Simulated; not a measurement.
**Na2WO4 (Fd-3m): Na_i (8-fold void), q = +1**

How does the lattice of Na2WO4 (Fd-3m) respond to Na_i (8-fold void) at charge +1, and which states lie at the filling edge? The model is a cell of 56 host atoms with 1 Na put in.

Calculated with an electronic-structure code; plane-wave PAW DFT, PBEsol; relaxation and single points of a defect supercell at fixed charge in a uniform background.

**1. Starting point**

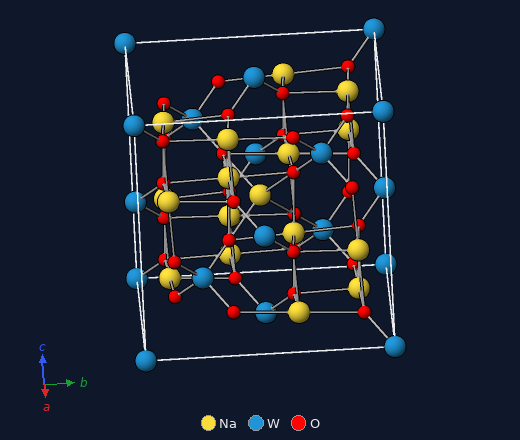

The starting structure, seen slightly off an axis (sodium yellow, tungsten blue, oxygen red). Bonds to atoms that aren't drawn are left out. Some periodic images of atoms are drawn too.

The cell holds 57 atoms: 17 Na, 8 W and 32 O. Cell: a = 9.109 Å, b = 9.109 Å, c = 9.109 Å, α = 90.0°, β = 90.0°, γ = 90.0°. It derives from Na2WO4 (space group Fd-3m). Nearest the centre at fractional (0.250, 0.250, 0.250): Na57 at 0.00 Å, Na13 at 1.97 Å, Na9 at 1.97 Å, Na5 at 1.97 Å, Na1 at 1.97 Å, O53 at 2.16 Å, O49 at 2.16 Å, O45 at 2.16 Å. The cell carries charge +1.

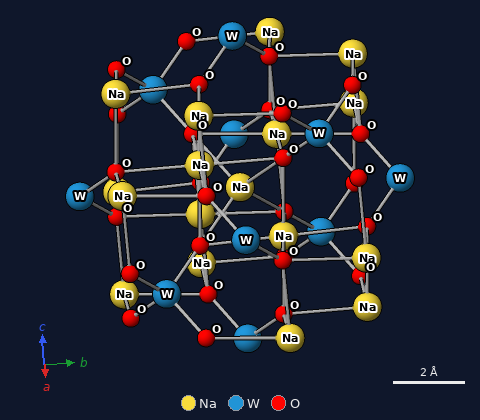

The atoms within 5 Å of the centre.

Known beforehand: the electronic dielectric constant, 2.87, and the static one, 6.09, from a response run on this crystal (DFPT, PBEsol) at that run's own cell.

The cell's shortest repeat is 9.1 Å.

**2. Relaxing the atoms, PBEsol**

Each atom starts 0.05 Å or so off its site in a random direction: a symmetric start keeps its symmetry, and would miss off-centre moves and Jahn–Teller distortions. Forces are taken at one point at (¼, ¼, ¼). The cell holds 1 electron fewer than the neutral one, with a uniform background that keeps it neutral on the whole.

qp1.relax/input.yaml

```yaml
crystal:
  lattice:
    - [9.1091061, 0.0, 0.0]
    - [0.0, 9.1091061, 0.0]
    - [0.0, 0.0, 9.1091061]
  atoms:
    - { symbol: Na, position: [0.125, 0.375, 0.375] }
    - { symbol: Na, position: [0.125, 0.875, 0.875] }
    - { symbol: Na, position: [0.625, 0.375, 0.875] }
    - { symbol: Na, position: [0.625, 0.875, 0.375] }
    - { symbol: Na, position: [0.375, 0.125, 0.375] }
    - { symbol: Na, position: [0.375, 0.625, 0.875] }
    - { symbol: Na, position: [0.875, 0.125, 0.875] }
    - { symbol: Na, position: [0.875, 0.625, 0.375] }
    - { symbol: Na, position: [0.375, 0.375, 0.125] }
    - { symbol: Na, position: [0.375, 0.875, 0.625] }
    - { symbol: Na, position: [0.875, 0.375, 0.625] }
    - { symbol: Na, position: [0.875, 0.875, 0.125] }
    - { symbol: Na, position: [0.125, 0.125, 0.125] }
    - { symbol: Na, position: [0.125, 0.625, 0.625] }
    - { symbol: Na, position: [0.625, 0.125, 0.625] }
    - { symbol: Na, position: [0.625, 0.625, 0.125] }
    - { symbol: W, position: [0.25, 0.25, 0.75] }
    - { symbol: W, position: [0.25, 0.75, 0.25] }
    - { symbol: W, position: [0.75, 0.25, 0.25] }
    - { symbol: W, position: [0.75, 0.75, 0.75] }
    - { symbol: W, position: [0.0, 0.0, 0.5] }
    - { symbol: W, position: [0.0, 0.5, 0.0] }
    - { symbol: W, position: [0.5, 0.0, 0.0] }
    - { symbol: W, position: [0.5, 0.5, 0.5] }
    - { symbol: O, position: [0.36328797, 0.13671203, 0.63671203] }
    - { symbol: O, position: [0.36328797, 0.63671203, 0.13671203] }
    - { symbol: O, position: [0.86328797, 0.13671203, 0.13671203] }
    - { symbol: O, position: [0.86328797, 0.63671203, 0.63671203] }
    - { symbol: O, position: [0.13671203, 0.36328797, 0.63671203] }
    - { symbol: O, position: [0.13671203, 0.86328797, 0.13671203] }
    - { symbol: O, position: [0.63671203, 0.36328797, 0.13671203] }
    - { symbol: O, position: [0.63671203, 0.86328797, 0.63671203] }
    - { symbol: O, position: [0.13671203, 0.13671203, 0.86328797] }
    - { symbol: O, position: [0.13671203, 0.63671203, 0.36328797] }
    - { symbol: O, position: [0.63671203, 0.13671203, 0.36328797] }
    - { symbol: O, position: [0.63671203, 0.63671203, 0.86328797] }
    - { symbol: O, position: [0.36328797, 0.36328797, 0.86328797] }
    - { symbol: O, position: [0.36328797, 0.86328797, 0.36328797] }
    - { symbol: O, position: [0.86328797, 0.36328797, 0.36328797] }
    - { symbol: O, position: [0.86328797, 0.86328797, 0.86328797] }
    - { symbol: O, position: [0.38671203, 0.11328797, 0.11328797] }
    - { symbol: O, position: [0.38671203, 0.61328797, 0.61328797] }
    - { symbol: O, position: [0.88671203, 0.11328797, 0.61328797] }
    - { symbol: O, position: [0.88671203, 0.61328797, 0.11328797] }
    - { symbol: O, position: [0.11328797, 0.38671203, 0.11328797] }
    - { symbol: O, position: [0.11328797, 0.88671203, 0.61328797] }
    - { symbol: O, position: [0.61328797, 0.38671203, 0.61328797] }
    - { symbol: O, position: [0.61328797, 0.88671203, 0.11328797] }
    - { symbol: O, position: [0.11328797, 0.11328797, 0.38671203] }
    - { symbol: O, position: [0.11328797, 0.61328797, 0.88671203] }
    - { symbol: O, position: [0.61328797, 0.11328797, 0.88671203] }
    - { symbol: O, position: [0.61328797, 0.61328797, 0.38671203] }
    - { symbol: O, position: [0.38671203, 0.38671203, 0.38671203] }
    - { symbol: O, position: [0.38671203, 0.88671203, 0.88671203] }
    - { symbol: O, position: [0.88671203, 0.38671203, 0.88671203] }
    - { symbol: O, position: [0.88671203, 0.88671203, 0.38671203] }
  supercell: [1, 1, 1]
  defects: [{ interstitial: { symbol: Na, position: [0.25, 0.25, 0.25] } }]
total_charge: 1
basis:
  ecutwfc: 420
  xc_grid: 2
hamiltonian:
  xc: pbesol
kpoints:
  mp_grid: { grid: [1, 1, 1], shift: [0.25, 0.25, 0.25] }
scf:
  occupations: { method: fixed }
  max_iter: 60
output:
  forces: true
  charged_corrections: { epsilon: 2.87, static_epsilon: 6.09 }
relax:
  f_tol: 0.02
  max_steps: 80
  random_displacement: { amplitude: 0.05, seed: 765 }
checkpoint:
  write: "../qp1.relax.run"
  compress: false
  write_wavefunctions: true
  write_every: 100000
```

Command:

```sh
$ dft run input.yaml --threads 4 --pin off --max-ram 7536MiB --backend cpu --events-out ev --progress --plain --runs-dir out
```

Numbers of over 12 decimals in the logs are rounded to 6 here.

What it wrote:

```text
[... repeated set-up lines and file paths are left out, and long positions are rounded to six places ...]
Engine: dft, aarch64-unknown-linux-gnu
Pseudopotentials: kind: paw
Pseudopotential: Na, paw, valence charge 9, recommended cutoff 420 eV (normal), Na.paw
Pseudopotential: W, paw, valence charge 14, recommended cutoff 420 eV (normal), W.paw
Pseudopotential: O, paw, valence charge 6, recommended cutoff 420 eV (normal), O.paw
Functional definition: PBEsol
  exchange = pbesol_x
  correlation = pbesol_c
Crystal: 57 atoms, lattice volume = 755.835 Å³
Basis set: ecut = 420 eV, 14771 PW (Γ), exchange–correlation on 128×128×128 points (8 copies of the dense FFT grid, shifted against one another)
Bands: 285, of which v1, the nominal top of the filled ones, is band 228 counted from 1 (227 counted from 0)
Symmetry: 1 space group operations
k-points: 1
Non-local potential: Na, projectors of the file, l = 0: 3, l = 1: 2, l = 2: 1
Non-local potential: W, projectors of the file, l = 0: 3, l = 1: 2, l = 2: 2, l = 3: 1
Non-local potential: O, projectors of the file, l = 0: 2, l = 1: 2, l = 2: 1
PAW form: soft (Blöchl's): semilocal exchange-correlation on the pseudo side does not see the compensation charge
PAW frozen core: Na, regenerated for the run's functional, and the local potential with it (the file was generated under x = pbe(κ = 0.804, μ = 0.219515), c = pbe(β = 0.066725))
PAW frozen core: W, regenerated for the run's functional, and the local potential with it (the file was generated under x = pbe(κ = 0.804, μ = 0.219515), c = pbe(β = 0.066725))
PAW frozen core: O, regenerated for the run's functional, and the local potential with it (the file was generated under x = pbe(κ = 0.804, μ = 0.219515), c = pbe(β = 0.066725))
PAW one-centre angular grid: Na, 110 points (default); XC on 64 Gauss nodes
PAW one-centre angular grid: W, 590 points (default); XC on 64 Gauss nodes
PAW one-centre angular grid: O, 110 points (default); XC on 64 Gauss nodes
Initial density: superposition of atomic densities (neutral atoms scaled as one to the charged cell's electrons: chi_scale 0, normalization atom), corrected by the library's trained network
Initial wavefunctions: pseudopotential atomic-orbital guess
Functional: x = pbesol(κ = 0.804, μ = 0.123457), c = pbesol(β = 0.046)
SCF iter   1: F=—  HF=-132113.548726 eV  |F-HF|=—  |Δ(HF+E_count)|=         —  Δρ=1.15e0  dr2=5.60e4  ethr=1.77e-3  ⟨swp⟩=38.0  Hψ=8367  notcnv=0  defer=57
preconditioner: auto → Resta (q_TF=auto, 2.508 Å⁻¹)  ε∞=2.2  [insulator: Δε(μ)=0.160 eV  Ē_g=21.744 eV  n_scr=202 (ndim 8)  ℏωp=23.5 eV  f_vac=0.156  ε∞_Penn≈2.2  vacuum switching on, ρ_ref=3.4e-2 e/Å³]
SCF iter   2: F=—  HF=-135103.587557 eV  |F-HF|=—  |Δ(HF+E_count)|=    2.99e3  Δρ=1.11e0  dr2=5.33e4  ethr=1.77e-3  ⟨swp⟩=46.0  Hψ=8360  notcnv=41  defer=57
SCF iter   3: F=—  HF=-126825.791294 eV  |F-HF|=—  |Δ(HF+E_count)|=    8.28e3  Δρ=6.99e-1  dr2=9.55e3  ethr=1.77e-3  ⟨swp⟩=24.0  Hψ=6907  notcnv=0  defer=55
SCF iter   4: F=—  HF=-125521.628484 eV  |F-HF|=—  |Δ(HF+E_count)|=    1.30e3  Δρ=3.74e-1  dr2=1.57e3  ethr=1.77e-3  ⟨swp⟩=18.0  Hψ=4872  notcnv=0  defer=55
SCF iter   5: F=—  HF=-125266.202124 eV  |F-HF|=—  |Δ(HF+E_count)|=    2.55e2  Δρ=2.36e-1  dr2=5.49e2  ethr=1.77e-3  ⟨swp⟩=12.0  Hψ=2648  notcnv=0  defer=54
SCF iter   6: F=—  HF=-125185.248441 eV  |F-HF|=—  |Δ(HF+E_count)|=    8.10e1  Δρ=1.31e-1  dr2=1.67e2  ethr=1.77e-3  ⟨swp⟩=9.0  Hψ=1016  notcnv=0  defer=53
SCF iter   7: F=—  HF=-125157.553698 eV  |F-HF|=—  |Δ(HF+E_count)|=    2.77e1  Δρ=1.42e-1  dr2=4.27e2  ethr=1.77e-3  ⟨swp⟩=8.0  Hψ=715  notcnv=0  defer=54  recentre
SCF iter   8: F=—  HF=-125137.449129 eV  |F-HF|=—  |Δ(HF+E_count)|=    2.01e1  Δρ=5.15e-2  dr2=2.69e1  ethr=1.77e-3  ⟨swp⟩=6.0  Hψ=666  notcnv=0  defer=55
SCF iter   9: F=—  HF=-125134.710447 eV  |F-HF|=—  |Δ(HF+E_count)|=    2.74e0  Δρ=3.26e-2  dr2=1.02e1  ethr=1.77e-3  ⟨swp⟩=7.0  Hψ=603  notcnv=0  defer=55
SCF iter  10: F=—  HF=-125133.399374 eV  |F-HF|=—  |Δ(HF+E_count)|=    1.31e0  Δρ=1.86e-2  dr2=5.31e0  ethr=1.77e-3  ⟨swp⟩=5.0  Hψ=491  notcnv=0  defer=55
SCF iter  11: F=—  HF=-125132.527908 eV  |F-HF|=—  |Δ(HF+E_count)|=   8.71e-1  Δρ=9.51e-3  dr2=1.71e0  ethr=1.16e-3  ⟨swp⟩=5.0  Hψ=440  notcnv=0  defer=55
SCF iter  12: F=—  HF=-125132.196406 eV  |F-HF|=—  |Δ(HF+E_count)|=   3.32e-1  Δρ=5.12e-3  dr2=6.82e-1  ethr=3.74e-4  ⟨swp⟩=5.0  Hψ=408  notcnv=0  defer=57
SCF iter  13: F=—  HF=-125132.001456 eV  |F-HF|=—  |Δ(HF+E_count)|=   1.95e-1  Δρ=3.48e-3  dr2=1.82e-1  ethr=1.50e-4  ⟨swp⟩=5.0  Hψ=378  notcnv=0  defer=57
SCF iter  14: F=—  HF=-125131.952519 eV  |F-HF|=—  |Δ(HF+E_count)|=   4.89e-2  Δρ=1.57e-3  dr2=3.10e-2  ethr=4.00e-5  ⟨swp⟩=4.0  Hψ=456  notcnv=0  defer=57
SCF iter  15: F=—  HF=-125131.944084 eV  |F-HF|=—  |Δ(HF+E_count)|=   8.44e-3  Δρ=8.35e-4  dr2=5.56e-3  ethr=6.80e-6  ⟨swp⟩=4.0  Hψ=487  notcnv=0  defer=57
SCF iter  16: F=—  HF=-125131.950538 eV  |F-HF|=—  |Δ(HF+E_count)|=   6.45e-3  Δρ=2.52e-4  dr2=3.78e-4  ethr=1.22e-6  ⟨swp⟩=4.0  Hψ=456  notcnv=0  defer=57
SCF iter  17: F=—  HF=-125131.950551 eV  |F-HF|=—  |Δ(HF+E_count)|=   1.25e-5  Δρ=1.34e-4  dr2=1.20e-4  ethr=8.29e-8  ⟨swp⟩=4.0  Hψ=455  notcnv=0  defer=57
SCF iter  18: F=—  HF=-125131.950546 eV  |F-HF|=—  |Δ(HF+E_count)|=   4.77e-6  Δρ=4.85e-5  dr2=1.24e-5  ethr=2.63e-8  ⟨swp⟩=4.0  Hψ=436  notcnv=0  defer=57
SCF iter  19: F=-125131.950547 eV  HF=-125131.950548 eV  |F-HF|=7.13e-7  |Δ(HF+E_count)|=   2.14e-6  Δρ=1.68e-5  dr2=1.67e-6  ethr=2.19e-9  ⟨swp⟩=7.0  Hψ=1503  notcnv=0
SCF 1 converged in 19 iterations: F = -125131.950547 eV  dr2 = 1.67e-6
  greatest PAW one-centre occupation: 1.001 electrons in one spin orbital (limit 2), on the Na atom at site 8 (counted from 0), in its partial waves of l = 1
relax step   1: F+E_penalty+E_count = -125131.95054737 eV  Δ(F+E_penalty+E_count) = +0.000e0 eV  max|allowed force component| = 4.677e0 eV/Å  Δτ_max = 0.0000 Å  (19 SCF iters, dr2 threshold 1.00e-5 eV, accepted)
[... the SCF cycles and remarks between the steps are left out from here to the last step ...]
relax step   2: F+E_penalty+E_count = -125134.05644621 eV  Δ(F+E_penalty+E_count) = -2.106e0 eV  max|allowed force component| = 1.300e0 eV/Å  Δτ_max = 0.1111 Å  (7 SCF iters, dr2 threshold 1.00e-4 eV, accepted)
relax step   3: F+E_penalty+E_count = -125135.09152867 eV  Δ(F+E_penalty+E_count) = -1.035e0 eV  max|allowed force component| = 3.640e-1 eV/Å  Δτ_max = 0.2000 Å  (7 SCF iters, dr2 threshold 1.00e-4 eV, accepted)
relax step   4: F+E_penalty+E_count = -125135.21807789 eV  Δ(F+E_penalty+E_count) = -1.265e-1 eV  max|allowed force component| = 4.615e-2 eV/Å  Δτ_max = 0.1084 Å  (7 SCF iters, dr2 threshold 1.02e-5 eV, accepted)
SCF iter   1: F=—  HF=-125135.213238 eV  |F-HF|=—  |Δ(HF+E_count)|=         —  Δρ=8.23e-4  dr2=2.43e-3  ethr=2.02e-5  ⟨swp⟩=5.0  Hψ=511  notcnv=0  defer=55
SCF iter   2: F=—  HF=-125135.212785 eV  |F-HF|=—  |Δ(HF+E_count)|=   4.53e-4  Δρ=4.41e-4  dr2=7.17e-4  ethr=5.32e-7  ⟨swp⟩=2.0  Hψ=361  notcnv=0  defer=52
SCF iter   3: F=—  HF=-125135.212692 eV  |F-HF|=—  |Δ(HF+E_count)|=   9.28e-5  Δρ=2.67e-4  dr2=5.05e-4  ethr=1.57e-7  ⟨swp⟩=2.0  Hψ=424  notcnv=0  defer=40
SCF iter   4: F=—  HF=-125135.212600 eV  |F-HF|=—  |Δ(HF+E_count)|=   9.15e-5  Δρ=2.81e-5  dr2=4.57e-6  ethr=1.11e-7  ⟨swp⟩=2.0  Hψ=371  notcnv=0  defer=40
SCF iter   5: F=—  HF=-125135.219376 eV  |F-HF|=—  |Δ(HF+E_count)|=   6.78e-3  Δρ=2.43e-5  dr2=4.09e-6  ethr=1.00e-9  ⟨swp⟩=2.0  Hψ=465  notcnv=0  defer=40
SCF iter   6: F=—  HF=-125135.219377 eV  |F-HF|=—  |Δ(HF+E_count)|=   5.10e-7  Δρ=1.07e-5  dr2=6.08e-7  ethr=8.96e-10  ⟨swp⟩=2.0  Hψ=370  notcnv=0  defer=40
SCF iter   7: F=—  HF=-125135.219377 eV  |F-HF|=—  |Δ(HF+E_count)|=   5.89e-7  Δρ=6.22e-6  dr2=2.68e-7  ethr=1.33e-10  ⟨swp⟩=2.0  Hψ=409  notcnv=0  defer=40
SCF iter   8: F=-125135.219377 eV  HF=-125135.219377 eV  |F-HF|=9.66e-9  |Δ(HF+E_count)|=   5.72e-9  Δρ=1.35e-6  dr2=1.64e-8  ethr=2.19e-11  ⟨swp⟩=2.0  Hψ=862  notcnv=0
SCF 5 converged in 8 iterations: F = -125135.219377 eV  dr2 = 1.64e-8
relax step   5: F+E_penalty+E_count = -125135.21937723 eV  Δ(F+E_penalty+E_count) = -1.299e-3 eV  max|allowed force component| = 6.406e-3 eV/Å  Δτ_max = 0.0094 Å  (8 SCF iters, accepted)
NSCF: frozen V_eff on 1 k-points
the band table was solved once a step of the walk had ended and its energy, with any forces and stress, was formed, with the checks that follow a solve (1114 applications of the Hamiltonian). They found nothing against the state; [...]
SCF converged after 8 iterations
Free energy (F): -125135.219377 eV
Harris-Foulkes:  -125135.219377 eV  (|F-HF|=9.66e-9)
Internal energy: -125135.219377 eV  (E = F + TS)
E sigma→0 (E₀):  -125135.219377 eV
Fermi energy:    4.535552 eV
--- Per-component energies (eV) ---
  E_band       = -5924.038020
  E_kinetic    = 11211.069988
  E_local      = -41055.377606  (includes V_loc(G=0)·N_el)
  E_nonlocal   = 3536.527441
  E_hartree    = 14452.489978
  E_xc         = -5083.998484
  E_vxc        = -5713.449144  (∫ρ·V_xc dr)
  E_paw        = -76663.961614  (= ΣΔE_a)
  E_vpaw       = -2807.872235  (= ΣTr[D̂ρ^β])
  E_aug_tail   = 0.078907  (compensation charges beyond the density's cutoff)
  E_ewald      = -31535.881332
  E_core_change = 3.833345  (= ΣΔE_core)
  E_smearing   = -0.000000  (= −TS)
  E_closure    = 0.000000  (closes the sum)
  E_deformation_potential = 14.543803  (in the stress; not in F)
  Σ components = -125135.219377   (vs F -125135.219377, Δ=0.00e0)
--- Forces (eV/Å), atoms counted from 1 ---
  atom   1  Na     0.00057738     0.00009901    -0.00087687
  atom   2  Na    -0.00056831     0.00185166     0.00166156
  [... 2 atoms left out ...]
  atom   5  Na    -0.00067311     0.00004554     0.00085344
  [... 3 atoms left out ...]
  atom   9  Na    -0.00005134    -0.00037548    -0.00011548
  [... 3 atoms left out ...]
  atom  13  Na    -0.00023640     0.00045517     0.00121128
  [... 17 atoms left out ...]
  atom  31  O     -0.00109950    -0.00029391    -0.00011786
  [... 9 atoms left out ...]
  atom  41  O      0.00210788    -0.00144143    -0.00249138
  [... 3 atoms left out ...]
  atom  45  O     -0.00126340     0.00084983    -0.00072014
  [... 3 atoms left out ...]
  atom  49  O     -0.00066190    -0.00156051     0.00040407
  [... 3 atoms left out ...]
  atom  53  O      0.00146818     0.00154920     0.00174070
  [... 3 atoms left out ...]
  atom  57  Na     0.00189203    -0.00010501     0.00010129
  max |Σ_I F_I| component: 8.06e-5 eV/Å
--- Charged-cell corrections in eV (Makov–Payne, q = +1.000 e, ε = 6.090) ---
  F (periodic)     = -125135.219377  (uncorrected; the corrections below are reported, never added to it)
  E_corr1          = +0.368242  (monopole, q²α_M/2εL)
  F Makov-Payne    = -125134.851135  (F + E_corr1; no measured alignment; for a localised charge, not one spread in a band: unchecked)
  no potential alignment in this run, which stands beside a crystal: run the host's input off dft write-host-input, and read the two finished runs by dft place-levels (neither reads a slab, a wire or a sheet, whose cell leaves a vacuum)
--- Band table (eV) ---
  k-point 0: bands = ["-68.2850", "-68.2834", "-68.2833", "-68.2832", [... 277 left out ...] "14.7044", "14.7055", "14.7838", "14.7838"]
--- Relaxed structure (5 steps of the walk, 5 accepted, 0 SCFs on fresh bases) ---
  F+E_penalty+E_count = -125135.21937723 eV   max|allowed force component| = 6.406e-3 eV/Å
  atoms:
    - { symbol: Na, position: [0.100218, 0.399721, 0.399300] }
    - { symbol: Na, position: [0.123257, 0.871335, 0.870864] }
    [... 2 atoms left out ...]
    - { symbol: Na, position: [0.398809, 0.101226, 0.398894] }
    [... 3 atoms left out ...]
    - { symbol: Na, position: [0.398745, 0.399490, 0.100760] }
    [... 3 atoms left out ...]
    - { symbol: Na, position: [0.100500, 0.101144, 0.100591] }
    [... 17 atoms left out ...]
    - { symbol: O, position: [0.638718, 0.364732, 0.135591] }
    [... 9 atoms left out ...]
    - { symbol: O, position: [0.384853, 0.115071, 0.114669] }
    [... 3 atoms left out ...]
    - { symbol: O, position: [0.114004, 0.386016, 0.114408] }
    [... 3 atoms left out ...]
    - { symbol: O, position: [0.113947, 0.114990, 0.385563] }
    [... 3 atoms left out ...]
    - { symbol: O, position: [0.384982, 0.385937, 0.385417] }
    [... 3 atoms left out ...]
    - { symbol: Na, position: [0.249217, 0.250583, 0.250092] }
```

Run time: 1.8 min. Hardware: 4 threads of Arm Neoverse V1, shared host; peak memory 1.5 GiB.

Step by step:

| step | energy less that of the first step (eV) | largest force component (eV/Å) |
| --- | --- | --- |
| 1 | 0.0000 | 4.6768 |
| 2 | -2.1059 | 1.3004 |
| 3 | -3.1410 | 0.3640 |
| 4 | -3.2675 | 0.0461 |
| 5 | -3.2688 | 0.0064 |

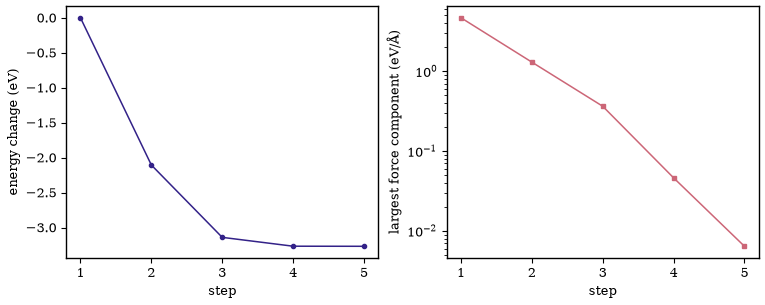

Energy and largest force along the relaxation.

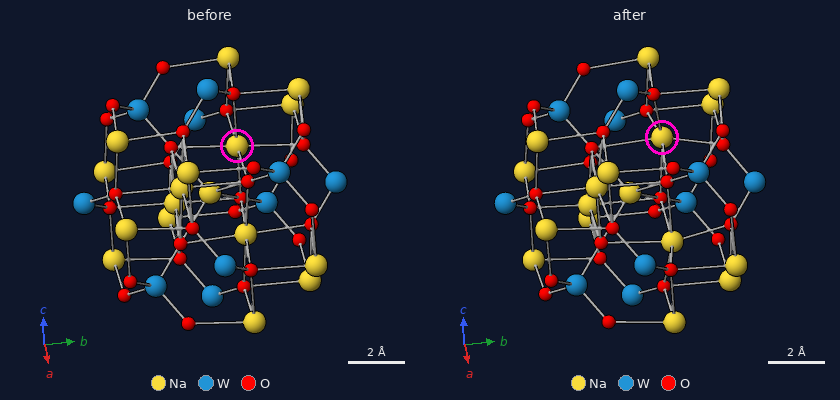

Before and after: the atoms that start within 5 Å of the centre. Na1, which moves most, is ringed if it is among them.

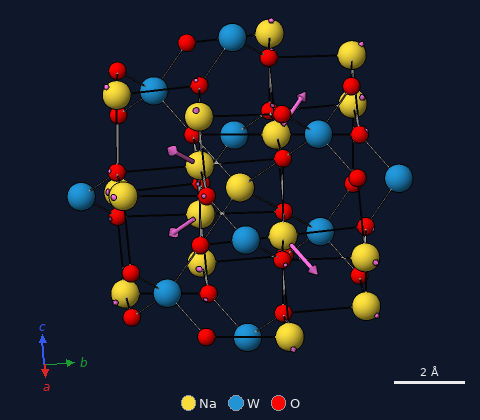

Displacements in the relaxation from the typed sites near the centre, exaggerated, the mean shift taken out; the longest in the cell stands for 0.38 Å.

The atoms that moved most (Å, from the sites as typed, ahead of the random displacement, the mean shift of all atoms taken out):

| atom | dx | dy | dz | length |
| --- | --- | --- | --- | --- |
| Na1 | -0.221 | 0.221 | 0.222 | 0.383 |
| Na13 | -0.218 | -0.221 | -0.222 | 0.382 |
| Na9 | 0.221 | 0.219 | -0.220 | 0.382 |
| Na5 | 0.222 | -0.221 | 0.218 | 0.381 |
| Na2 | -0.011 | -0.038 | -0.037 | 0.054 |
| Na4 | 0.037 | -0.037 | 0.011 | 0.054 |
| Na14 | -0.010 | 0.037 | 0.037 | 0.054 |
| Na3 | 0.037 | 0.010 | -0.037 | 0.054 |

The largest force component ends at 0.0064 eV/Å, within the tolerance of 0.02 eV/Å. The energy fell by 3.27 eV, counted from the randomly displaced start.

Neighbours of Na57 at the end:

| atom | distance (Å) |
| --- | --- |
| O45 | 2.137 |
| O49 | 2.137 |
| O53 | 2.138 |
| O41 | 2.138 |
| Na1 | 2.353 |
| Na13 | 2.354 |
| Na5 | 2.355 |
| Na9 | 2.355 |

[end of part 1 of 2]

[Logs are printed without paths, hosts, clocks, repeated set-up lines and the standing remarks that a program may print on its own settings, such as how far it seeks lower states.]

[Hosts, paths, dates, database ids (printed as entryN), source tags and the programs' standing remarks are cut or masked in the printed files.]

[A defect's name tells the site on which it was built; relaxed atoms can leave that site.]

[For some hosts the program warned that the k-mesh of the response run may be too coarse for force constants and the static dielectric constant; such warnings are not shown here.]
